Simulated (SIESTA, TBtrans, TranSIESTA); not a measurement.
# H2 in line between two Pt chains (relaxed at zero bias, lead layers held): electron transport, part 4 of 4

The experiment to be met: platinum break junctions in hydrogen at 4.2 K show a sharp histogram peak just below 1 G0, assigned to one H2 molecule in the contact (Measurement of the conductance of a hydrogen molecule (2002), arXiv cond-mat/0208407). Aim: the current through H2 in line between two Pt chains (relaxed at zero bias, lead layers held) as the bias grows, with the potential solved under bias. The current runs along the third cell vector; the first and last atoms are layers of the leads.

SIESTA 5.4.2, TranSIESTA 5.4.2 and TBtrans 5.4.2; PBE, numerical atomic orbitals (DZP), PseudoDojo norm-conserving files converted to PSML; Green functions with half-infinite leads (the session's first sound run).

So far. Step 8 (The open system under bias, bias -0.6 V): The open region is not held to a fixed charge; it ends 0.019 electron over neutrality, which is small. Over a third of the bias falls in the electrode layers or within 2 Å of them; a longer scattering region was not tried. Step 9 (Transmission and current under bias, bias -0.6 V): The current is -38.0 μA for both spins, so I/V is 0.818 G0. TBtrans prints one spin, half of that.

### Step 10. The open system under bias, bias -0.9 V

This step: PBE, numerical atomic orbitals (DZP), PseudoDojo norm-conserving files converted to PSML; open system by non-equilibrium Green functions (TranSIESTA 5.4.2).

The bias moves on to -0.9 V from the last converged density.

DEV.fdf

```
SystemLabel DEV
NumberOfAtoms 14
NumberOfSpecies 2
%block ChemicalSpeciesLabel
  1 78 Pt
  2 1 H
%endblock ChemicalSpeciesLabel
LatticeConstant 1.0 Ang
%block LatticeVectors
  9.000000 0.000000 0.000000
  0.000000 9.000000 0.000000
  0.000000 0.000000 30.155600
%endblock LatticeVectors
AtomicCoordinatesFormat Ang
%block AtomicCoordinatesAndAtomicSpecies
  4.500000 4.500000 1.200000 1
  4.500000 4.500000 3.600000 1
  4.500000 4.500000 6.000000 1
  4.500000 4.500000 8.400000 1
  4.500000 4.500000 10.693269 1
  4.500000 4.500000 13.014258 1
  4.500000 4.500000 14.631070 2
  4.500000 4.500000 15.524540 2
  4.500000 4.500000 17.141349 1
  4.500000 4.500000 19.462319 1
  4.500000 4.500000 21.755600 1
  4.500000 4.500000 24.155600 1
  4.500000 4.500000 26.555600 1
  4.500000 4.500000 28.955600 1
%endblock AtomicCoordinatesAndAtomicSpecies
XC.Functional GGA
XC.Authors PBE
PAO.BasisSize DZP
PAO.EnergyShift 0.01 Ry
PAO.SplitNorm 0.15
Mesh.Cutoff 300 Ry
ElectronicTemperature 300 K
Spin non-polarized
MaxSCFIterations 120
SCF.MustConverge true
SCF.DM.Tolerance 0.002
SCF.H.Tolerance 0.03 eV
TS.SCF.DM.Tolerance 0.0001
TS.SCF.H.Tolerance 3.675e-04 Ry
SCF.Mixer.Method Pulay
SCF.Mixer.Weight 0.1
SCF.Mixer.History 4
WriteMullikenPop 1
%block kgrid.MonkhorstPack
  1 0 0 0.0
  0 1 0 0.0
  0 0 5 0.0
%endblock kgrid.MonkhorstPack
%block TS.Elecs
  Left
  Right
%endblock TS.Elecs
%block TS.Elec.Left
  HS ELEC.TSHS
  DM-init bulk
  chemical-potential Left
  semi-inf-direction -A3
  electrode-position 1
  bulk true
  Eta 0.0001 eV
  Out-of-core true
  tbt.Out-of-core false
%endblock TS.Elec.Left
%block TS.Elec.Right
  HS ELEC.TSHS
  DM-init bulk
  chemical-potential Right
  semi-inf-direction +A3
  electrode-position end -1
  bulk true
  Eta 0.0001 eV
  Out-of-core true
  tbt.Out-of-core false
%endblock TS.Elec.Right
%block TS.ChemPots
  Left
  Right
%endblock TS.ChemPots
%block TS.ChemPot.Left
  mu V/2
  contour.eq
    begin
      C-Left
      T-Left
    end
%endblock TS.ChemPot.Left
%block TS.Contour.C-Left
  part circle
  from -120.0 eV + V/2 to -10 kT + V/2
  points 40
  method g-legendre
%endblock TS.Contour.C-Left
%block TS.Contour.T-Left
  part tail
  from prev to inf
  points 10
  method g-fermi
%endblock TS.Contour.T-Left
%block TS.ChemPot.Right
  mu -V/2
  contour.eq
    begin
      C-Right
      T-Right
    end
%endblock TS.ChemPot.Right
%block TS.Contour.C-Right
  part circle
  from -120.0 eV - V/2 to -10 kT - V/2
  points 40
  method g-legendre
%endblock TS.Contour.C-Right
%block TS.Contour.T-Right
  part tail
  from prev to inf
  points 10
  method g-fermi
%endblock TS.Contour.T-Right
TS.Elecs.Neglect.Principal true
TS.Contours.Eq.Pole 2.5 eV
%block TS.Contours.nEq
  neq
%endblock TS.Contours.nEq
%block TS.Contour.nEq.neq
  part line
  from -|V|/2 - 5 kT to |V|/2 + 5 kT
  delta 0.02 eV
  method mid-rule
%endblock TS.Contour.nEq.neq
SaveElectrostaticPotential true
DM.UseSaveDM true
SolutionMethod transiesta
TS.Voltage -0.9 eV
TS.SCF.dQ.Converge false
TS.Contours.nEq.Eta 0.005 eV
```

On the command line:

```
$ OMP_NUM_THREADS=1 mpirun -n 4 siesta DEV.fdf > main.scf-0.9.out
```

The log of the run:

```text
[...]
initatomlists: Number of atoms, orbitals, and projectors:     14   238   394
siesta: k-grid: Number of k-points = 3
ts: Voltage                                         =   -0.9000 Volts
Attempting to read DM, EDM from TSDE file... Succeeded...
InitMesh: MESH = 96 x 96 x 320 = 2949120
[...]
iscf     Eharris(eV)        E_KS(eV)     FreeEng(eV)     dDmax    Ef(eV) dHmax(eV)
[...]
ts-scf:   16   -52486.132905   -52486.138198   -52486.138198  0.000122 -5.204312  0.004340
ts-q:    73.594    71.239     0.540    71.239     0.650  0.234E-01
[...]
ts-q:    73.594    71.239     0.540    71.239     0.650  0.231E-01
ts-scf:   19   -52486.137313   -52486.139528   -52486.139528  0.000100 -5.204312  0.001562
[...]
SCF Convergence by DM+H criterion
max |DM_out - DM_in|         :     0.0000997822
max |H_out - H_in|      (eV) :     0.0015617166
     Q(TS) - Q(dev)          :     0.0231281364
SCF cycle converged after 19 iterations
Total charge                  [Q]  :    218.02313
Excess charge                [dQ]  :  2.31281E-02
siesta:         Total =  -42615.971454
siesta:         Fermi =      -5.204312
dhscf: Vacuum level (max, mean) =    0.606221    0.120011 eV
Job completed
```

Elapsed: 15 s, on 4 MPI ranks of Arm Neoverse V2, shared host; peak memory 1 GiB.

The potential energy less that at 0 V, bias -0.9 V oscillates, so the rows of the table below give means over windows of 2 Å about each position, cut where the curve ends. Its maxima inside the range that stand out by 2 % of the span (Å: eV): 4.9: -0.412, 10.7: 0.154, 13.1: -0.202, 17.5: 0.439, 20.0: 0.441. Its minima: 8.4: -0.584, 12.5: -0.328, 13.5: -0.240, 18.5: 0.364, 23.5: 0.401.

Electrostatic, mean over the points within 1.5 Å of the atoms' projections. Potential energy less that at 0 V, bias -0.9 V against z; means over each step:

| z (Å) | potential energy less that at 0 V, bias -0.9 V (eV) |
| --- | --- |
| 0 | -0.445 |
| 2 | -0.431 |
| 4 | -0.416 |
| 6 | -0.423 |
| 8 | -0.523 |
| 10 | -0.208 |
| 12 | -0.191 |
| 14 | -0.123 |
| 16 | 0.252 |
| 18 | 0.394 |
| 20 | 0.415 |
| 22 | 0.412 |
| 24 | 0.403 |
| 26 | 0.415 |
| 28 | 0.432 |
| 30 | 0.446 |

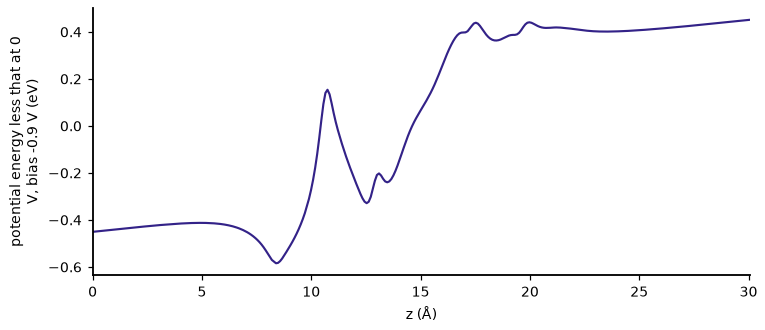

Potential energy less that at 0 V, bias -0.9 V against z.

The open region is not held to a fixed charge; it ends 0.023 electron over neutrality, which is small. The potential overshoots the leads' levels inside the junction.

### Step 11. The series together

Results by setting:

| bias (V) | excess charge of the open region (e) |
| --- | --- |
| -0.9 | 0.0231 |
| -0.6 | 0.0191 |
| -0.3 | 0.019 |

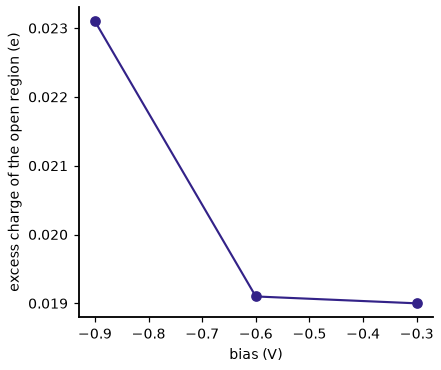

The series as plots.

The potential energy less that at 0 V (-0.9) oscillates, so the rows of the table below give means over windows of 2 Å about each position, cut where the curve ends. Its maxima inside the range that stand out by 2 % of the span (Å: eV): 4.9: -0.412, 10.7: 0.154, 13.1: -0.202, 17.5: 0.439, 20.0: 0.441. Its minima: 8.4: -0.584, 12.5: -0.328, 13.5: -0.240, 18.5: 0.364, 23.5: 0.401.

The runs together. Table of potential energy less that at 0 V by z; means over each step:

| z (Å) | -0.9 (eV) | -0.6 (eV) | -0.3 (eV) |
| --- | --- | --- | --- |
| 0 | -0.445 | -0.297 | -0.148 |
| 2 | -0.431 | -0.288 | -0.142 |
| 4 | -0.416 | -0.280 | -0.135 |
| 6 | -0.423 | -0.287 | -0.131 |
| 8 | -0.523 | -0.354 | -0.138 |
| 10 | -0.208 | -0.159 | -0.125 |
| 12 | -0.191 | -0.154 | -0.117 |
| 14 | -0.123 | -0.107 | -0.0779 |
| 16 | 0.252 | 0.159 | 0.0703 |
| 18 | 0.394 | 0.261 | 0.124 |
| 20 | 0.415 | 0.272 | 0.129 |
| 22 | 0.412 | 0.267 | 0.128 |
| 24 | 0.403 | 0.265 | 0.128 |
| 26 | 0.415 | 0.275 | 0.134 |
| 28 | 0.432 | 0.288 | 0.142 |
| 30 | 0.446 | 0.298 | 0.148 |

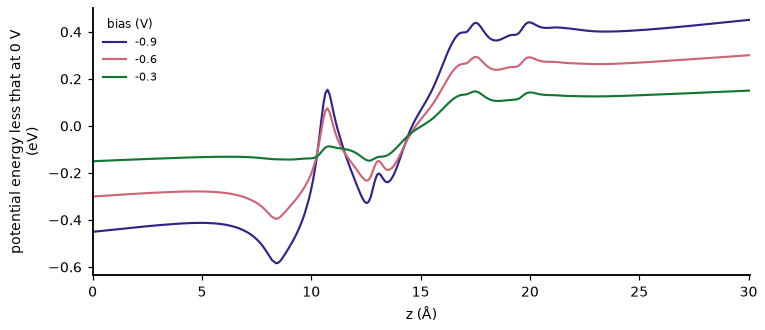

Potential energy less that at 0 V against z.

### Step 12. Transmission and current under bias, bias -0.9 V

This step: PBE, numerical atomic orbitals (DZP), PseudoDojo norm-conserving files converted to PSML; open system by non-equilibrium Green functions (TBtrans 5.4.2).

TBT.fdf

```
TS.Voltage -0.9 eV
%block TBT.k
  1 0 0 0.0
  0 1 0 0.0
  0 0 1 0.0
%endblock TBT.k
%block TBT.Contour.line
  from -2.0125 eV to 2.0125 eV
  delta 0.025 eV
  method mid-rule
%endblock TBT.Contour.line
TBT.T.Bulk true
TBT.DOS.Gf true
TBT.T.Eig 3
TBT.Elecs.Eta 0.0001 eV
TBT.DOS.A true
TBT.Current.Orb true
%include DEV.fdf
```

On the command line:

```
$ OMP_NUM_THREADS=1 mpirun -n 4 tbtrans TBT.fdf > main.tbt-0.9.out
```

The log of the run:

```text
[set-up: chosen lines alone; mixer, timer, moment and ruler lines and repeats of a warning are left out throughout]
                           *  WELCOME TO TBtrans  *
reinit: Reading from file TBT.fdf
reinit: System Label: DEV
tbt: Number of transport k-points = 1
tbt: Electronic temperature (reference)             =  300.0000 K
tbt: Voltage                                        =   -0.9000 Volts
tbt:           >> Electrodes <<
tbt: >> Left
tbt:   Chemical shift                               =   -0.450000 eV
tbt:   Electronic temperature                       =  300.000000 K
[...]
tbt:   Chemical shift                               =    0.450000 eV
tbt:   Electronic temperature                       =  300.000000 K
tbt:   Electrode self-energy imaginary Eta          =  0.1000E-03 eV
ts:              >> TBtrans contour <<
 Left principal cell is perfect!
 Right principal cell is perfect!
Region (6): [A]-device
  [ 5 -- 10 ]
  [ 1 -- 4 ]
  [ 5 -- 6 ]
  [ 11 -- 14 ]
  [ 9 -- 10 ]
Region (3): [TRI] device region
tbt: [memory] sum of electrode and sparse: 1.018 MB
tbt: Estimated file size of DEV.TBT.nc: 3.527 MB
[...]
Currents (ensure entire Fermi function window):
Left -> Right, V [V] / I [A]: -.900000     V / -.265966E-04 A
Left -> Right, V [V] / P [W]: -.900000     V / -.114079E-04 W
```

Elapsed: 2.5 s, on 4 MPI ranks; peak memory 0.2 GiB.

One spin; bias -0.9 V. Transmission against energy, zero at the mean Fermi level:

| energy (eV) | transmission |
| --- | --- |
| -2.000 | 0.975 |
| -1.800 | 0.976 |
| -1.600 | 0.982 |
| -1.400 | 0.984 |
| -1.200 | 0.699 |
| -1.125 | 1.01 |
| -1.000 | 1.01 |
| -0.800 | 0.999 |
| -0.600 | 0.984 |
| -0.400 | 0.964 |
| -0.200 | 0.945 |
| 0.000 | 0.344 |
| 0.200 | 0.781 |
| 0.275 | 0.946 |
| 0.400 | 0.785 |
| 0.600 | 0.871 |
| 0.750 | 0.928 |
| 0.800 | 0.737 |
| 1.000 | 0.895 |
| 1.200 | 0.955 |
| 1.400 | 0.984 |
| 1.600 | 0.996 |
| 1.800 | 0.998 |
| 2.000 | 0.997 |

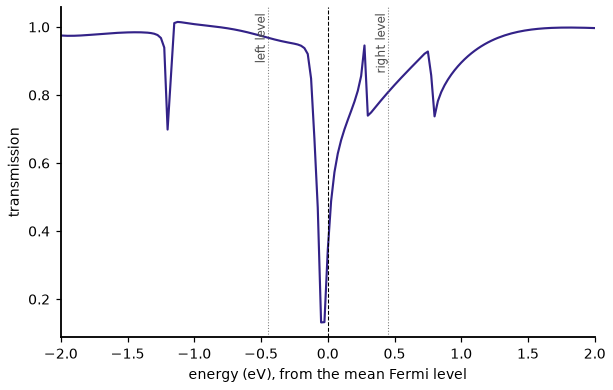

Transmission, plotted against energy.

The current is -53.2 μA for both spins, so I/V is 0.763 G0. TBtrans prints one spin, half of that. It rests on the potential of the step before, which overshoots the leads' levels, so it shares that doubt. By hand: Landauer's sum over the window from -0.45 to 0.45 eV: T at five even points is 0.969, 0.949, 0.344, 0.813, 0.808, Simpson's rule gives a mean of 0.792, and I ≈ 77.48 µS × 0.792 × -0.9 V = -55.3 μA, with sharp Fermi edges.

### Step 13. The series together

The runs compared:

| bias (V) | current (A, both spins) |
| --- | --- |
| -0.9 | -5.32e-5 |
| -0.6 | -3.80e-5 |
| -0.3 | -2.23e-5 |

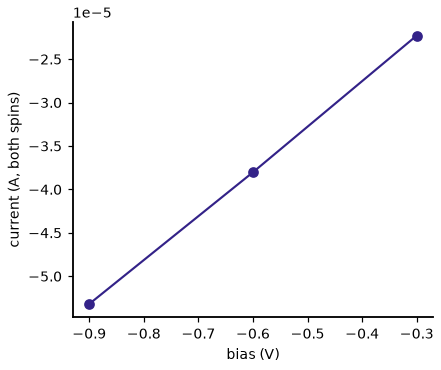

The series as plots.

The runs together. Table of transmission by energy, zero at the mean Fermi level:

| energy (eV) | -0.9 | -0.6 | -0.3 |
| --- | --- | --- | --- |
| -2.000 | 0.975 | 0.992 | 0.998 |
| -1.800 | 0.976 | 0.994 | 1.02 |
| -1.600 | 0.982 | 0.999 | 0.999 |
| -1.400 | 0.984 | 0.984 | 1.04 |
| -1.250 | 0.968 | 1.03 | 1.04 |
| -1.225 | 0.940 | 1.03 | 1.04 |
| -1.200 | 0.699 | 1.03 | 1.04 |
| -1.125 | 1.01 | 1.03 | 1.04 |
| -1.000 | 1.01 | 1.02 | 1.03 |
| -0.800 | 0.999 | 1.01 | 1.02 |
| -0.600 | 0.984 | 0.985 | 0.979 |
| -0.400 | 0.964 | 0.956 | 0.936 |
| -0.200 | 0.945 | 0.950 | 0.921 |
| 0.000 | 0.344 | 1.000 | 0.954 |
| 0.175 | 0.753 | 0.718 | 1.06 |
| 0.200 | 0.781 | 0.748 | 0.672 |
| 0.275 | 0.946 | 0.821 | 0.833 |
| 0.400 | 0.785 | 0.974 | 0.950 |
| 0.425 | 0.796 | 1.05 | 0.978 |
| 0.600 | 0.871 | 0.915 | 0.749 |
| 0.750 | 0.928 | 0.800 | 0.845 |
| 0.800 | 0.737 | 0.833 | 0.870 |
| 1.000 | 0.895 | 0.920 | 0.939 |
| 1.200 | 0.955 | 0.967 | 0.977 |
| 1.400 | 0.984 | 0.990 | 0.994 |
| 1.600 | 0.996 | 0.998 | 0.999 |
| 1.800 | 0.998 | 0.999 | 0.999 |
| 2.000 | 0.997 | 0.997 | 0.996 |

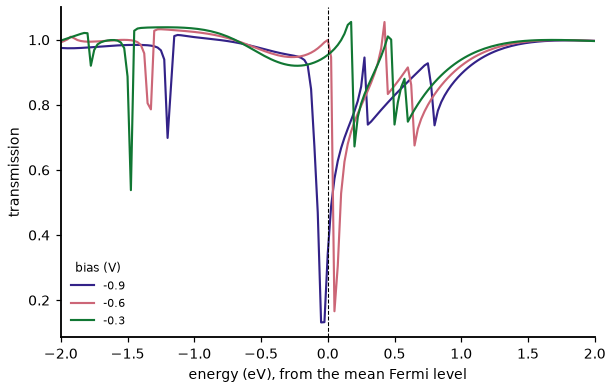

Transmission against energy.

### Step 14. Current against voltage, case first run

This step: PBE, numerical atomic orbitals (DZP), PseudoDojo norm-conserving files converted to PSML; open system by non-equilibrium Green functions (SIESTA post-processed).

The currents of all voltages are gathered, beside the estimate that a fixed zero-bias T(E) would give.

The current through one cell, both spins by bias:

| bias (V) | self-consistent (μA) | from the zero-bias transmission (μA) |
| --- | --- | --- |
| 0.000 | 0 | 0 |
| -0.300 | -22.3 | -22.0 |
| -0.600 | -38.0 | -44.3 |
| -0.900 | -53.2 | -64.2 |

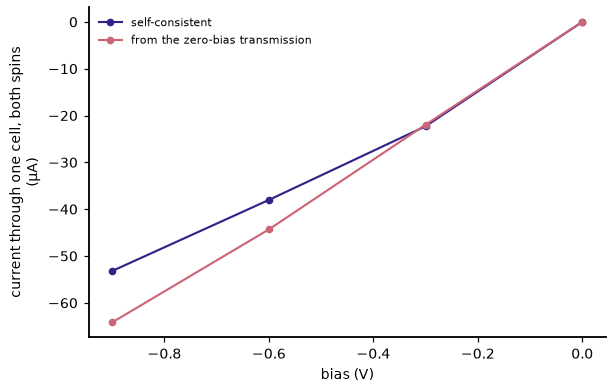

Current through one cell, both spins against bias.

### Step 15. The junction at zero bias: xc = "DRSLL" and eta = 1e-05

This step: DRSLL, numerical atomic orbitals (DZP), PseudoDojo norm-conserving files converted to PSML; open system by non-equilibrium Green functions (TranSIESTA 5.4.2).

Changed here: functional DRSLL, eta 1.00e-5 eV. The functional moves the levels of the channel against the Fermi level. The pseudopotentials stay those of the first functional, a mismatch that the program tolerates. The electrode was run again at this level first.

Edit DEV.fdf of step 10 so:

```diff
@@ -30,4 +30,4 @@
 %endblock AtomicCoordinatesAndAtomicSpecies
-XC.Functional GGA
-XC.Authors PBE
+XC.Functional VDW
+XC.Authors DRSLL
 PAO.BasisSize DZP
@@ -38,3 +38,3 @@
 Spin non-polarized
-MaxSCFIterations 120
+MaxSCFIterations 200
 SCF.MustConverge true
@@ -43,6 +43,6 @@
 TS.SCF.DM.Tolerance 0.0001
-TS.SCF.H.Tolerance 3.675e-04 Ry
+TS.SCF.H.Tolerance 2.205e-04 Ry
 SCF.Mixer.Method Pulay
 SCF.Mixer.Weight 0.1
-SCF.Mixer.History 4
+SCF.Mixer.History 10
 WriteMullikenPop 1
@@ -64,3 +64,3 @@
   bulk true
-  Eta 0.0001 eV
+  Eta 1e-05 eV
   Out-of-core true
@@ -75,3 +75,3 @@
   bulk true
-  Eta 0.0001 eV
+  Eta 1e-05 eV
   Out-of-core true
@@ -137,3 +137,3 @@
 SolutionMethod transiesta
-TS.Voltage -0.9 eV
+TS.Voltage 0 eV
 TS.SCF.dQ.Converge false
```

On the command line:

```
$ OMP_NUM_THREADS=1 mpirun -n 4 siesta DEV.fdf > main.v0.scf0.out
```

The log of the run:

```text
[...]
initatomlists: Number of atoms, orbitals, and projectors:     14   238   394
siesta: k-grid: Number of k-points = 3
ts: Voltage                                         =    0.0000 Volts
Attempting to read DM, EDM from TSDE file... Failed...
Attempting to read DM from file... Failed...
InitMesh: MESH = 96 x 96 x 320 = 2949120
[...]
iscf     Eharris(eV)        E_KS(eV)     FreeEng(eV)     dDmax    Ef(eV) dHmax(eV)
[...]
ts-scf:   11   -52641.936848   -52641.490521   -52641.490521  0.003034 -5.246304  0.030218
[...]
ts-q:    73.496    71.253     0.637    71.253     0.637  0.241E-01
ts-scf:   14   -52641.348102   -52641.351123   -52641.351123  0.000023 -5.246304  0.000376
[...]
SCF Convergence by DM+H criterion
max |DM_out - DM_in|         :     0.0000227602
max |H_out - H_in|      (eV) :     0.0003760475
     Q(TS) - Q(dev)          :     0.0240945563
SCF cycle converged after 14 iterations
Total charge                  [Q]  :    218.02409
Excess charge                [dQ]  :  2.40946E-02
siesta:         Total =  -42739.926128
siesta:         Fermi =      -5.246304
dhscf: Vacuum level (max, mean) =    0.208462    0.101827 eV
Job completed
```

Wall time 5.6 min (4 MPI ranks); peak memory 2.1 GiB.

This step gave:

| Quantity | Value |
| --- | --- |
| excess charge of the open region | 0.0241 e |

The open region is not held to a fixed charge; it ends 0.024 electron over neutrality, which is small. The largest force on an atom between the electrode layers and over 3 Å from them is 0.45 eV/Å.

### Step 16. Transmission at zero bias: xc = "DRSLL" and eta = 1e-05

This step: DRSLL, numerical atomic orbitals (DZP), PseudoDojo norm-conserving files converted to PSML; open system by non-equilibrium Green functions (TBtrans 5.4.2).

Edit TBT.fdf of step 12 so:

```diff
@@ -1,2 +1,2 @@
-TS.Voltage -0.9 eV
+TS.Voltage 0 eV
 %block TBT.k
@@ -14,3 +14,3 @@
 TBT.T.Eig 3
-TBT.Elecs.Eta 0.0001 eV
+TBT.Elecs.Eta 1e-05 eV
 TBT.DOS.A true
```

On the command line:

```
$ OMP_NUM_THREADS=1 mpirun -n 4 tbtrans TBT.fdf > main.v0.tbt0.out
```

The log of the run:

```text
[set-up: chosen lines alone; mixer, timer, moment and ruler lines and repeats of a warning are left out throughout]
                           *  WELCOME TO TBtrans  *
reinit: Reading from file TBT.fdf
reinit: System Label: DEV
tbt: Number of transport k-points = 1
tbt: Electronic temperature (reference)             =  300.0000 K
tbt: No applied bias
tbt:           >> Electrodes <<
tbt: >> Left
tbt:   Chemical shift                               =    0.000000 eV
tbt:   Electronic temperature                       =  300.000000 K
[...]
tbt:   Chemical shift                               =    0.000000 eV
tbt:   Electronic temperature                       =  300.000000 K
tbt:   Electrode self-energy imaginary Eta          =  0.1000E-04 eV
ts:              >> TBtrans contour <<
 Left principal cell is perfect!
 Right principal cell is perfect!
Region (6): [A]-device
  [ 5 -- 10 ]
  [ 1 -- 4 ]
  [ 5 -- 6 ]
  [ 11 -- 14 ]
  [ 9 -- 10 ]
Region (3): [TRI] device region
tbt: [memory] sum of electrode and sparse: 1.023 MB
tbt: Estimated file size of DEV.TBT.nc: 3.586 MB
[...]
Currents (ensure entire Fermi function window):
Left -> Right, V [V] / I [A]:  0.00000     V /  0.00000     A
Left -> Right, V [V] / P [W]:  0.00000     V /  0.00000     W
```

The job ended after 2.9 s (4 MPI ranks; peak memory 0.2 GiB).

This step gave:

```yaml
transmission_at_the_fermi_level: 0.9442
open_channels_of_the_lead: 4.000
conductance: 0.9455 G₀
thermopower: -1.991 μV/K
```

One spin. The transmission by energy, zero at the Fermi level:

| energy (eV) | transmission |
| --- | --- |
| -2.000 | 0.994 |
| -1.800 | 1.02 |
| -1.750 | 1.02 |
| -1.600 | 1.03 |
| -1.400 | 1.03 |
| -1.200 | 1.04 |
| -1.150 | 1.04 |
| -1.000 | 1.04 |
| -0.800 | 1.02 |
| -0.600 | 0.974 |
| -0.400 | 0.928 |
| -0.200 | 0.915 |
| 0.000 | 0.944 |
| 0.200 | 1.02 |
| 0.275 | 1.09 |
| 0.400 | 0.713 |
| 0.600 | 0.936 |
| 0.700 | 1.08 |
| 0.800 | 0.888 |
| 1.000 | 0.949 |
| 1.200 | 0.981 |
| 1.400 | 0.995 |
| 1.600 | 1.000 |
| 1.800 | 0.999 |
| 2.000 | 0.996 |

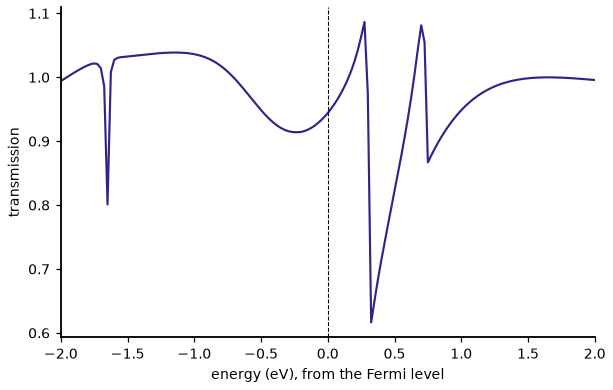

Transmission against energy.

The conductance is 0.945 G0, 0.56 % over that of the case first run. The largest eigenchannels at the Fermi level pass 0.89, 0.024 and 0.024.

### Step 17. The I-V curve, case functional DRSLL, eta 1.00e-5 eV

This step: DRSLL, numerical atomic orbitals (DZP), PseudoDojo norm-conserving files converted to PSML; open system by non-equilibrium Green functions (SIESTA post-processed).

Current through one cell, both spins against bias:

| bias (V) | self-consistent (μA) | from the zero-bias transmission (μA) |
| --- | --- | --- |
| 0.000 | 0 | 0 |
| -0.300 | -22.3 | -22.1 |
| -0.600 | -38.3 | -44.3 |

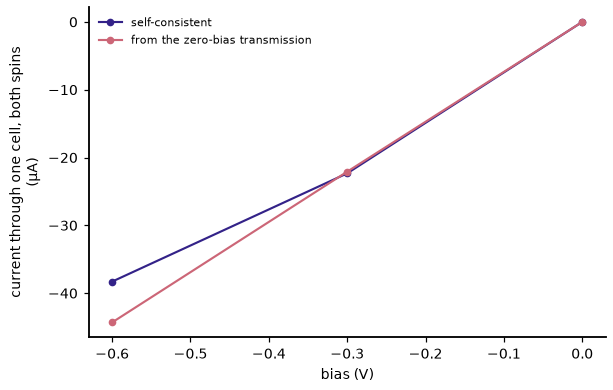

Current through one cell, both spins, plotted against bias.

### Step 18. What came out

```
conductance, first run                                                               : 0.940 G₀
conductance, functional DRSLL, eta 1.00e-5 eV                                        : 0.945 G₀
largest force component left on a free atom in the relaxation shown, at its settings : 0.0309 eV/Å
current at -0.9 V, first run                                                         : -53.2 μA
current at -0.6 V, functional DRSLL, eta 1.00e-5 eV                                  : -38.3 μA
```

What this shows: The junction conducts 0.940 G0 at zero bias and carries -53.2 μA at -0.9 V. Against the experiment, the case first run gives 0.940 G0, which agrees. A histogram averages over many geometries, of which this is one. In the case first run the junction passes 24 % of what the lead's channels allow. At -0.9 V the self-consistent current is 0.83 times what the zero-bias transmission gives. Under bias the potential overshoots the leads' levels inside the junction. No spin polarisation was allowed, although thin structures of Pt can carry moments. The leads are evenly spaced chains of single atoms, an idealisation: real ones can dimerise or buckle, and some carry moments. Spin-orbit coupling is left out. Of the session's 19 records, 5 are not shown: repeated electrode runs and relaxations, cycles of the same form as earlier ones, some side tests of settings, or summaries that rest on unsound runs.

[Logs are printed without paths, hosts, clocks, repeated set-up lines and the standing remarks that a program may print on its own settings, such as how far it seeks lower states.]

[Hosts, paths, dates, database ids (printed as entryN), source tags and the programs' standing remarks are cut or masked in the printed files.]

[The hand estimate by Mott's formula is printed only where it lies within 25 % of the full integral.]
